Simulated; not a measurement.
# AgBr: electron bands

AgBr, cubic, space group Fm3̄m (No. 225); a = 5.584 Å. The bands below were calculated with the PBE functional and spin–orbit coupling (a plane-wave cutoff of 420 eV and 10 × 10 × 10 k-points). Dots are the computed points. Zero is the top of the valence band.

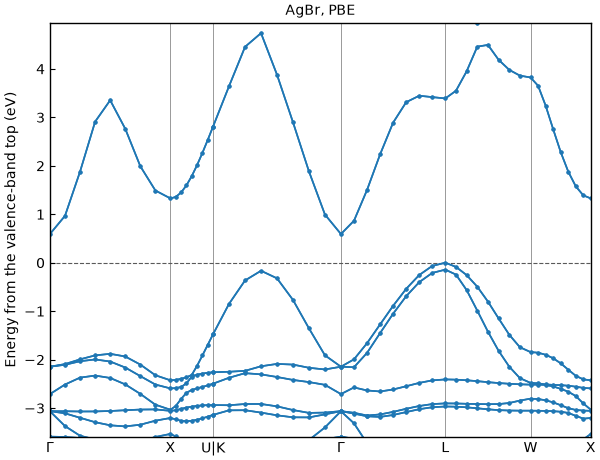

Along this path the valence-band top lies at L and the conduction-band bottom at Γ. The gap between them is 0.59 eV and indirect; the smallest vertical gap is 2.74 eV, at Γ. PBE as a rule gives too small a gap, so the measured one is probably larger.

| point | highest filled (eV) | lowest empty (eV) | difference (eV) |
| --- | --- | --- | --- |
| Γ | −2.15 | 0.59 | 2.74 |
| X | −2.43 | 1.33 | 3.75 |
| U | −1.47 | 2.81 | 4.29 |
| K | −1.47 | 2.81 | 4.29 |
| L | 0.00 | 3.39 | 3.39 |
| W | −1.84 | 3.82 | 5.67 |

What the underlying runs cost (PBE, spin-orbit, AgBr, 2 atoms, k-mesh 10×10×10, cutoff 420 eV), all on 2 threads of Arm Neoverse V2, shared host:

| run | dense mesh | wall time |
| --- | --- | --- |
| SCF | – | 5.6 s |
| SCF, dense-mesh levels and bands, from a saved state | 18×18×18 | 34 s |
